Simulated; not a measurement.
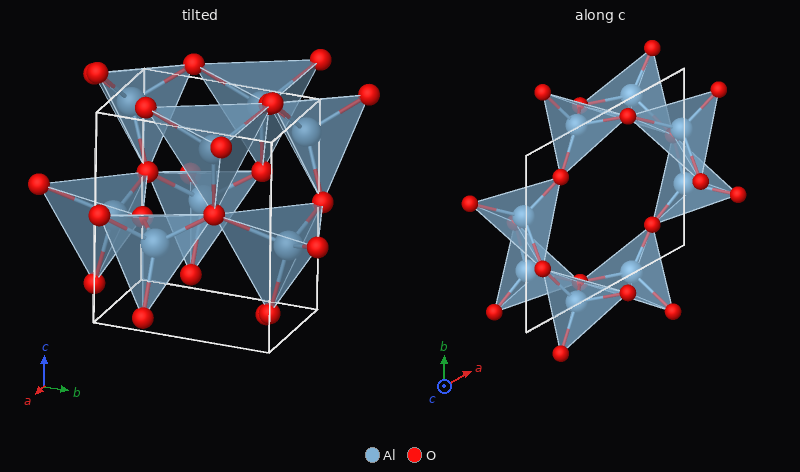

An orthographic polyhedral view of the structure, slightly off an axis and along the c axis. The outline marks the simulation cell. Some neighbours outside the box are added.

Input used:
```yaml
crystal:
  lattice:
    - [4.6916851835, -2.8052530049, -0.1913503792]
    - [4.6195455772, 2.678686819, -0.1181668764]
    - [-0.157808134, 0.065463864, 4.8896119489]
  atoms:
    - { symbol: Al, position: [0.982950965, 0.6630749939, 0.9161851152] }
    - { symbol: Al, position: [0.3199305144, 0.0127586569, 0.9112725795] }
    - { symbol: Al, position: [0.6660722956, 1.0118020112, 0.4435305157] }
    - { symbol: Al, position: [0.0029918776, 0.3453562903, 0.4270926696] }
    - { symbol: O, position: [0.7969586863, 0.2137412912, 0.4910576354] }
    - { symbol: O, position: [0.9279207741, 0.6568285766, 0.5933388192] }
    - { symbol: O, position: [0.3396275627, 0.1151923438, 0.5962512745] }
    - { symbol: O, position: [0.6424928637, 0.9039576161, 0.1003737937] }
    - { symbol: O, position: [0.1033394483, 0.3067685216, 0.0876533437] }
    - { symbol: O, position: [0.2177150122, 0.7705196984, 0.9887242535] }
basis:
  ecutwfc: 500
kpoints:
  mp_grid: { grid: [6, 6, 6] }
hamiltonian:
  xc: r2scan
scf:
  occupations: { method: gaussian, width: 0.05 }
output:
  forces: true
  stress: true
  eigenvalues: true
```
Run as:
```sh
dft run input.yaml --threads 2 --pin off --max-ram 5120MiB --backend cpu --events-out ev --progress --plain --runs-dir out
```

The numbers come from DFT r2SCAN, scalar-relativistic, plane waves, PAW, using 500 eV cutoff, a 6×6×6 mesh of k-points, Gaussian smearing of 0.05 eV, no spin polarisation.

Metal or not?

Answer. An insulator at this level, with a gap of 4.72 eV on the k-mesh (the true edges may lie between mesh points, so the gap can be somewhat smaller).

What is the computed pressure?

Answer. The computed pressure is 12.7 GPa (compressed: it would expand). The stress isn't hydrostatic: its largest component is 17.7 GPa.

Provenance: a structure listed in the Materials Project. The cell was then strained or its atoms displaced on purpose. The program was used for an electronic-structure calculation on it.

At this level of theory the run's own cell isn't at rest (compressed, at 13 GPa and forces up to 6.5 eV/Å), so its distances can differ from those at equilibrium, the more so the softer the solid.

The r2SCAN single point behind this (10 atoms in its input) took 54 s on 2 threads of Arm Neoverse V1, with a peak memory of 0.82 GiB. The host was shared, so the time is rough. The program was a development build.
